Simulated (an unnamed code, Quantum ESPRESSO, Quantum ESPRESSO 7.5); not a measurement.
**Work function of Ca(100), 7 layers**

How much energy does it take to lift an electron out of Ca(100), 7 layers, and how far do the settings matter?

Main program and level: Quantum ESPRESSO 7.5; plane-wave DFT, PBE, GBRV ultrasoft pseudopotentials (cross-check by the unnamed code with PAW datasets).

**Measured values to reproduce.**

For Ca (polycrystalline sample, no single face), “Anisotropic work function of elemental crystals” (2019, arxiv:1902.07811) quotes earlier work: work function, loosely compared (polycrystalline sample, no single face) 2.87 eV.

### Step 1. Set-up

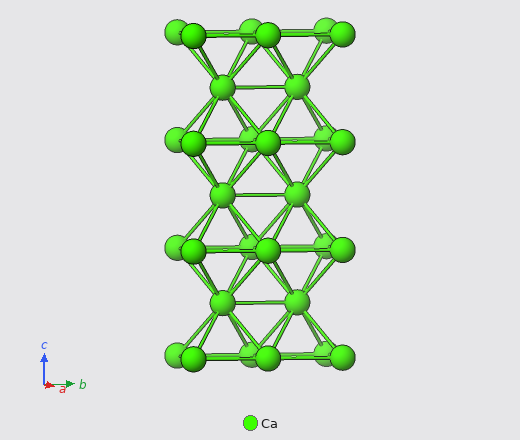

The starting structure, seen from the side, with the c axis up (calcium green). 1×2×1 cells are drawn. Some periodic images of atoms are drawn too.

The cell holds 7 atoms: 7 Ca. Its edges and angles: a = 3.946 Å, b = 3.946 Å, c = 32.740 Å, α = 90.0°, β = 90.0°, γ = 90.0°. It derives from Ca. Vacuum lies along c.

### Step 2. Relaxation with pw.x

BFGS moves the free atoms until their forces fall under forc_conv_thr; those flagged 0 0 0 are held.

relax.in

```
&control
  prefix = 'relax'
  outdir = './out'
  pseudo_dir = './pseudo'
  nstep = 40
  forc_conv_thr = 0.001
  calculation = 'relax'
/
&system
  ibrav = 0
  nat = 7
  ntyp = 1
  ecutwfc = 40
  ecutrho = 200
  occupations = 'smearing'
  smearing = 'mv'
  degauss = 0.02
/
&electrons
  conv_thr = 1e-07
  mixing_beta = 0.4
  electron_maxstep = 120
  mixing_mode = 'local-TF'
/
&ions
/
ATOMIC_SPECIES
  Ca  40.0780  ca_pbe_v1.uspp.F.UPF
CELL_PARAMETERS angstrom
  3.94565583902094 0.00000000000000 0.00000000000000
  0.00000000000000 3.94565583902094 0.00000000000000
  0.00000000000000 0.00000000000000 32.74000000000000
ATOMIC_POSITIONS crystal
  Ca  0.000000000000 0.000000000000 0.244349419670
  Ca  0.500000000000 0.500000000000 0.329566279780
  Ca  0.000000000000 0.000000000000 0.414783139890 0 0 0
  Ca  0.500000000000 0.500000000000 0.500000000000 0 0 0
  Ca  0.000000000000 0.000000000000 0.585216860110 0 0 0
  Ca  0.500000000000 0.500000000000 0.670433720220
  Ca  0.000000000000 0.000000000000 0.755650580330
K_POINTS automatic
  8 8 1 0 0 0
```

Started as:

```console
> OMP_NUM_THREADS=1 mpirun -n 4 pw.x -nk 4 -in relax.in > relax.out
```

The program printed:

```text
Program PWSCF v.7.5 starts
[citation notice left out]

     Parallel version (MPI & OpenMP), running on       4 processor cores
     Number of MPI processes:                 4
     Threads/MPI process:                     1

     MPI processes distributed on     1 nodes
[...]
Current dimensions of program PWSCF are:
     Max number of different atomic species (ntypx) = 10
     Max number of k-points (npk) =  40000
     Max angular momentum in pseudopotentials (lmaxx) =  4
     Message from routine setup:
     using ibrav=0 with symmetry is DISCOURAGED, use correct ibrav instead

     K-points division:     npool     =       4
     Subspace diagonalization in iterative solution of the eigenvalue problem:
     a serial algorithm will be used

     G-vector sticks info
     --------------------
     sticks:   dense  smooth     PW     G-vecs:    dense   smooth      PW
     Sum         885     709    213               164307   117397   19261

     Using Slab Decomposition

     bravais-lattice index     =            0
     lattice parameter (alat)  =       7.4562  a.u.
     unit-cell volume          =    3439.6454 (a.u.)^3
     number of atoms/cell      =            7
     number of atomic types    =            1
     number of electrons       =        70.00
     number of Kohn-Sham states=           42
     kinetic-energy cutoff     =      40.0000  Ry
     charge density cutoff     =     200.0000  Ry
     scf convergence threshold =      1.0E-07
     mixing beta               =       0.4000
     number of iterations used =            8  local-TF  mixing
     energy convergence thresh.=      1.0E-04
     force convergence thresh. =      1.0E-03
     Exchange-correlation= SLA  PW   PBE  PBE
                           (   1   4   3   4   0   0   0)
     nstep                     =           40

     celldm(1)=   7.456209  celldm(2)=   0.000000  celldm(3)=   0.000000
     celldm(4)=   0.000000  celldm(5)=   0.000000  celldm(6)=   0.000000

     crystal axes: (cart. coord. in units of alat)
               a(1) = (   1.000000   0.000000   0.000000 )
               a(2) = (   0.000000   1.000000   0.000000 )
               a(3) = (   0.000000   0.000000   8.297733 )

     reciprocal axes: (cart. coord. in units 2 pi/alat)
               b(1) = (  1.000000  0.000000  0.000000 )
               b(2) = (  0.000000  1.000000  0.000000 )
               b(3) = (  0.000000  0.000000  0.120515 )

     PseudoPot. # 1 for Ca read from file:
     ./pseudo/ca_pbe_v1.uspp.F.UPF
     Pseudo is Ultrasoft + core correction, Zval = 10.0
     Generated by new atomic code, or converted to UPF format
     Using radial grid of  845 points,  6 beta functions with:
                l(1) =   0
                l(2) =   0
                l(3) =   1
                l(4) =   1
                l(5) =   2
                l(6) =   2
     Q(r) pseudized with  8 coefficients,  rinner =    1.500   1.500   1.500
                                                       1.500   1.500

     atomic species   valence    mass     pseudopotential
     Ca               10.00    40.07800     Ca( 1.00)

     16 Sym. Ops., with inversion, found

   Cartesian axes

     site n.     atom                  positions (alat units)
         1        Ca     tau(   1) = (   0.0000000   0.0000000   2.0275463  )
         2        Ca     tau(   2) = (   0.5000000   0.5000000   2.7346531  )
         3        Ca     tau(   3) = (   0.0000000   0.0000000   3.4417599  )
         4        Ca     tau(   4) = (   0.5000000   0.5000000   4.1488667  )
         5        Ca     tau(   5) = (   0.0000000   0.0000000   4.8559735  )
         6        Ca     tau(   6) = (   0.5000000   0.5000000   5.5630802  )
         7        Ca     tau(   7) = (   0.0000000   0.0000000   6.2701870  )

     number of k points=    15  Marzari-Vanderbilt smearing, width (Ry)=  0.0200
                       cart. coord. in units 2pi/alat
        k(    1) = (   0.0000000   0.0000000   0.0000000), wk =   0.0312500
        k(    2) = (   0.0000000   0.1250000   0.0000000), wk =   0.1250000
        k(    3) = (   0.0000000   0.2500000   0.0000000), wk =   0.1250000
        k(    4) = (   0.0000000   0.3750000   0.0000000), wk =   0.1250000
        k(    5) = (   0.0000000  -0.5000000   0.0000000), wk =   0.0625000
        k(    6) = (   0.1250000   0.1250000   0.0000000), wk =   0.1250000
        k(    7) = (   0.1250000   0.2500000   0.0000000), wk =   0.2500000
        k(    8) = (   0.1250000   0.3750000   0.0000000), wk =   0.2500000
        k(    9) = (   0.1250000  -0.5000000   0.0000000), wk =   0.1250000
        k(   10) = (   0.2500000   0.2500000   0.0000000), wk =   0.1250000
[...]
k(   15) = (  -0.5000000  -0.5000000   0.0000000), wk =   0.0312500

     Dense  grid:   164307 G-vectors     FFT dimensions: (  36,  36, 288)

     Smooth grid:   117397 G-vectors     FFT dimensions: (  32,  32, 250)

     Estimated max dynamical RAM per process >     299.83 MB

     Estimated total dynamical RAM >       1.05 GB

     Initial potential from superposition of free atoms

     starting charge      69.9618, renormalised to      70.0000

     negative rho (up, down):  2.202E-05 0.000E+00
     Starting wfcs are   70 randomized atomic wfcs

     total cpu time spent up to now is        2.5 secs

     per-process dynamical memory:   146.3 Mb

     Self-consistent Calculation

     iteration #  1     ecut=    40.00 Ry     beta= 0.40
     Davidson diagonalization with overlap
     ethr =  1.00E-02,  avg # of iterations =  3.0

     total cpu time spent up to now is        7.1 secs

     total energy              =    -524.39221217 Ry
     estimated scf accuracy    <       0.89140943 Ry

     iteration #  2     ecut=    40.00 Ry     beta= 0.40
[...]
total energy              =    -524.36331764 Ry
     estimated scf accuracy    <       0.69039872 Ry

     iteration #  3     ecut=    40.00 Ry     beta= 0.40
[...]
total energy              =    -524.40728696 Ry
     estimated scf accuracy    <       0.06188776 Ry

     iteration #  4     ecut=    40.00 Ry     beta= 0.40
[...]
total energy              =    -524.41139626 Ry
     estimated scf accuracy    <       0.02138603 Ry

     iteration #  5     ecut=    40.00 Ry     beta= 0.40
[...]
total energy              =    -524.40737843 Ry
     estimated scf accuracy    <       0.04062154 Ry

[...]
smearing contrib. (-TS)   =      -0.00296514 Ry
     internal energy E=F+TS    =    -524.40586900 Ry

     The total energy is F=E-TS. E is the sum of the following terms:
     one-electron contribution =   -2181.89953303 Ry
     hartree contribution      =    1084.66209484 Ry
     xc contribution           =     -82.29187710 Ry
     ewald contribution        =     655.12344629 Ry

     convergence has been achieved in   6 iterations

     negative rho (up, down):  1.679E-05 0.000E+00

     Forces acting on atoms (cartesian axes, Ry/au):

     atom    1 type  1   force =     0.00000000    0.00000000    0.00475820
     atom    2 type  1   force =     0.00000000    0.00000000   -0.00241997
     atom    3 type  1   force =     0.00000000    0.00000000   -0.00027006
     atom    4 type  1   force =     0.00000000    0.00000000    0.00000000
     atom    5 type  1   force =     0.00000000    0.00000000    0.00027006
     atom    6 type  1   force =     0.00000000    0.00000000    0.00241997
     atom    7 type  1   force =     0.00000000    0.00000000   -0.00475820

     Total force =     0.007549     Total SCF correction =     0.000081
     Energy error            =      6.9E-05 Ry
     Gradient error          =      4.8E-03 Ry/Bohr

     number of scf cycles    =   3
     number of bfgs steps    =   2

     energy             old  =    -524.4087647107 Ry
     energy             new  =    -524.4088341380 Ry

     CASE: energy            _new < energy            _old

     new trust radius        =       0.0083295274 bohr
     new conv_thr            =       0.0000000010 Ry

ATOMIC_POSITIONS (crystal)
Ca               0.0000000000        0.0000000000        0.2446553976
Ca               0.5000000000        0.5000000000        0.3293992800
Ca               0.0000000000        0.0000000000        0.4147831399    0   0   0
Ca               0.5000000000        0.5000000000        0.5000000000    0   0   0
Ca               0.0000000000        0.0000000000        0.5852168601    0   0   0
Ca               0.5000000000        0.5000000000        0.6706007200
Ca               0.0000000000        0.0000000000        0.7553446024

[...]
NEW-OLD atomic charge density approx. for the potential

     negative rho (up, down):  1.684E-05 0.000E+00

     total cpu time spent up to now is      135.6 secs

     per-process dynamical memory:   195.9 Mb

[...]
!    total energy              =    -524.40893166 Ry
[...]
Total force =     0.007056     Total SCF correction =     0.000120
[...]
number of bfgs steps    =   3
[...]
energy             new  =    -524.4089316582 Ry
[...]
new trust radius        =       0.0124942910 bohr
[...]
!    total energy              =    -524.40906417 Ry
[...]
Total force =     0.006362     Total SCF correction =     0.000062
[...]
number of bfgs steps    =   4
[...]
energy             new  =    -524.4090641655 Ry
[...]
new trust radius        =       0.0187414366 bohr
[...]
!    total energy              =    -524.40923402 Ry
[...]
Total force =     0.005331     Total SCF correction =     0.000020
[...]
number of bfgs steps    =   5
[...]
energy             new  =    -524.4092340210 Ry
[...]
new trust radius        =       0.0281121548 bohr
[...]
!    total energy              =    -524.40942675 Ry
[...]
Total force =     0.004000     Total SCF correction =     0.000080
[...]
number of bfgs steps    =   6
[...]
energy             new  =    -524.4094267543 Ry
[...]
new trust radius        =       0.0421682323 bohr
[...]
!    total energy              =    -524.40966749 Ry
[...]
Total force =     0.004013     Total SCF correction =     0.000016
[...]
number of bfgs steps    =  10
[...]
energy             new  =    -524.4096674892 Ry
[...]
new trust radius        =       0.0162509853 bohr
[...]
Self-consistent Calculation

     iteration #  1     ecut=    40.00 Ry     beta= 0.40
     Davidson diagonalization with overlap
     ethr =  1.00E-06,  avg # of iterations =  5.1

     Threshold (ethr) on eigenvalues was too large:
     Diagonalizing with lowered threshold

     Davidson diagonalization with overlap
     ethr =  6.33E-08,  avg # of iterations =  3.8

     negative rho (up, down):  1.452E-05 0.000E+00

     total cpu time spent up to now is      516.6 secs

     total energy              =    -524.40972229 Ry
     estimated scf accuracy    <       0.00006749 Ry

[...]
iteration #  9     ecut=    40.00 Ry     beta= 0.40
[...]
negative rho (up, down):  1.666E-05 0.000E+00

[...]
End of self-consistent calculation

          k = 0.0000 0.0000 0.0000 ( 14797 PWs)   bands (ev):

   -40.7801 -40.7801 -40.2701 -40.2685 -40.2493 -40.1552 -40.1552 -21.8016
   -21.8016 -21.6945 -21.6945 -21.6945 -21.6945 -21.2877 -21.2593 -21.2255
   -21.2255 -21.2155 -21.2155 -21.2047 -21.1899 -21.1899 -21.1379 -21.1365
   -21.1032 -21.1032 -21.1032 -21.1032  -2.0509  -1.8140  -1.4106  -0.8228
    -0.1324   0.5563   1.1396   2.3217   2.3522   2.4314   2.4933   2.6932
     2.9589   3.0363

          k = 0.0000 0.1250 0.0000 ( 14765 PWs)   bands (ev):

   -40.7795 -40.7795 -40.2693 -40.2679 -40.2490 -40.1546 -40.1546 -21.8006
   -21.8006 -21.7041 -21.7041 -21.6937 -21.6937 -21.2845 -21.2620 -21.2323
   -21.2311 -21.2235 -21.2146 -21.2000 -21.1993 -21.1901 -21.1366 -21.1363
   -21.1123 -21.1122 -21.1026 -21.1026  -1.8788  -1.6451  -1.2469  -0.6663
     0.0163   0.6986   1.2791   2.3800   2.3840   2.4586   2.4768   2.6614
     2.9254   2.9915

          k = 0.0000 0.2500 0.0000 ( 14731 PWs)   bands (ev):

   -40.7782 -40.7782 -40.2673 -40.2665 -40.2481 -40.1533 -40.1533 -21.7984
   -21.7984 -21.7270 -21.7270 -21.6917 -21.6917 -21.2796 -21.2732 -21.2539
   -21.2499 -21.2184 -21.2154 -21.2123 -21.2009 -21.1911 -21.1362 -21.1361
   -21.1327 -21.1326 -21.1012 -21.1012  -1.3787  -1.1562  -0.7768  -0.2224
     0.4305   1.0891   1.6576   2.1328   2.2001   2.3920   2.5118   2.6619
     2.6946   3.0095

          k = 0.0000 0.3750 0.0000 ( 14685 PWs)   bands (ev):

   -40.7768 -40.7768 -40.2653 -40.2650 -40.2473 -40.1520 -40.1520 -21.7961
   -21.7961 -21.7498 -21.7498 -21.6898 -21.6898 -21.2916 -21.2881 -21.2726
   -21.2558 -21.2229 -21.2123 -21.2100 -21.2066 -21.1930 -21.1540 -21.1539
   -21.1343 -21.1343 -21.0997 -21.0997  -0.5983  -0.4006  -0.0645   0.4230
     0.9759   1.3863   1.3976   1.7572   1.8365   2.1522   2.1620   2.5122
     2.5923   2.8877

          k = 0.0000-0.5000 0.0000 ( 14668 PWs)   bands (ev):

   -40.7762 -40.7762 -40.2644 -40.2644 -40.2470 -40.1514 -40.1514 -21.7952
   -21.7952 -21.7592 -21.7592 -21.6889 -21.6889 -21.3002 -21.2939 -21.2839
   -21.2520 -21.2249 -21.2098 -21.2091 -21.2091 -21.1944 -21.1624 -21.1613
   -21.1343 -21.1339 -21.0991 -21.0991   0.3711   0.3831   0.5046   0.5443
     0.7146   0.7966   0.9324   1.6862   1.9051   1.9091   2.2192   2.3468
     2.4979   2.7386

          k = 0.1250 0.1250 0.0000 ( 14753 PWs)   bands (ev):

   -40.7790 -40.7790 -40.2685 -40.2673 -40.2486 -40.1541 -40.1541 -21.7997
   -21.7997 -21.7035 -21.7035 -21.7029 -21.7029 -21.2813 -21.2628 -21.2354
   -21.2337 -21.2279 -21.2243 -21.2008 -21.1975 -21.1973 -21.1359 -21.1359
   -21.1118 -21.1116 -21.1116 -21.1116  -1.7089  -1.4780  -1.0847  -0.5109
     0.1635   0.8371   1.4090   2.4332   2.4444   2.4782   2.4970   2.6708
     2.8848   2.9695

[...]
-21.7941 -21.7581 -21.7581 -21.69
[key lines of the parts left out:]
total energy              =    -524.40972169 Ry
the Fermi energy is     1.8403 ev
convergence has been achieved in   8 iterations
```

Elapsed: 15 min, on 4 MPI ranks of Arm Neoverse V2, shared host; peak memory 1.3 GiB; 61 min of CPU time.

Relaxation path:

| step | energy less that of the first step (eV) | largest force (eV/Å) |
| --- | --- | --- |
| 1 | 0.0000 | 0.1298 |
| 2 | -0.0009 | 0.1277 |
| 3 | -0.0018 | 0.1223 |
| 4 | -0.0032 | 0.1164 |
| 5 | -0.0050 | 0.1077 |
| 6 | -0.0073 | 0.0939 |
| 7 | -0.0099 | 0.0727 |
| 8 | -0.0121 | 0.0427 |
| 9 | -0.0125 | 0.0630 |
| 10 | -0.0128 | 0.0679 |
| 11 | -0.0132 | 0.0714 |
| 12 | -0.0139 | 0.0741 |
| 13 | -0.0151 | 0.0755 |
| 14 | -0.0169 | 0.0739 |
| 15 | -0.0194 | 0.0660 |
| 16 | -0.0220 | 0.0446 |
| 17 | -0.0229 | 0.0185 |

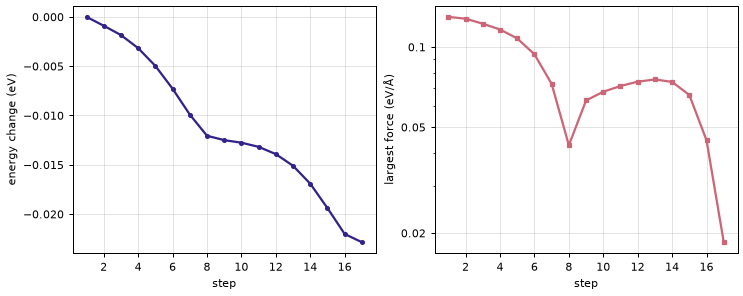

Energy and largest force along the relaxation.

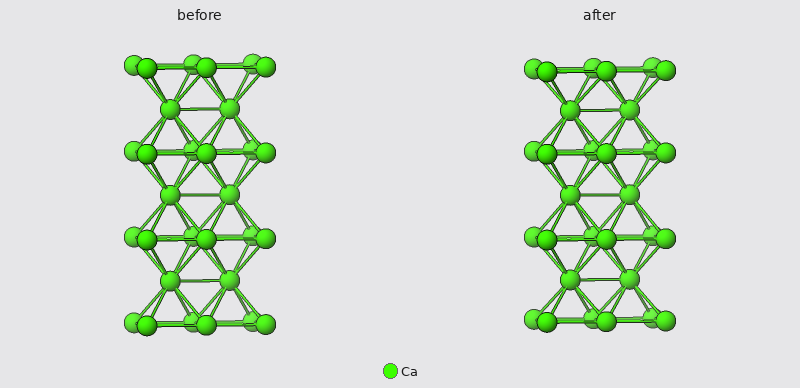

Before and after, at one scale.

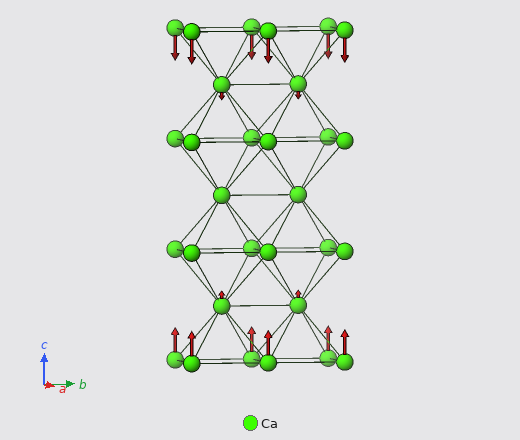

Displacements in the relaxation, exaggerated; the longest in the cell stands for 0.23 Å. 1×2×1 cells are drawn. Some periodic images of atoms are drawn too.

The atoms that moved most (Å):

| atom | dx | dy | dz | length |
| --- | --- | --- | --- | --- |
| Ca7 | 0.000 | 0.000 | -0.229 | 0.229 |
| Ca1 | 0.000 | 0.000 | 0.229 | 0.229 |
| Ca6 | 0.000 | 0.000 | -0.076 | 0.076 |
| Ca2 | 0.000 | 0.000 | 0.076 | 0.076 |

The relaxation lowers the energy by 3 meV an atom. On the free atoms the largest force ends at 0.018 eV/Å.

This step gave:

- free energy: -7134.9667 eV
- Fermi energy: 1.834 eV

(Part 1 of 6 ends here.)

[Logs are printed without paths, hosts, clocks, repeated set-up lines and the standing remarks that a program may print on its own settings, such as how far it seeks lower states.]

[Hosts, paths, dates, database ids (printed as entryN), source tags and the programs' standing remarks are cut or masked in the printed files.]

[Maps of the electrostatic potential energy from the unnamed code leave out the sawtooth potential of an applied field or a dipole correction, so their vacuum need not be flat; planar profiles and work functions include it.]
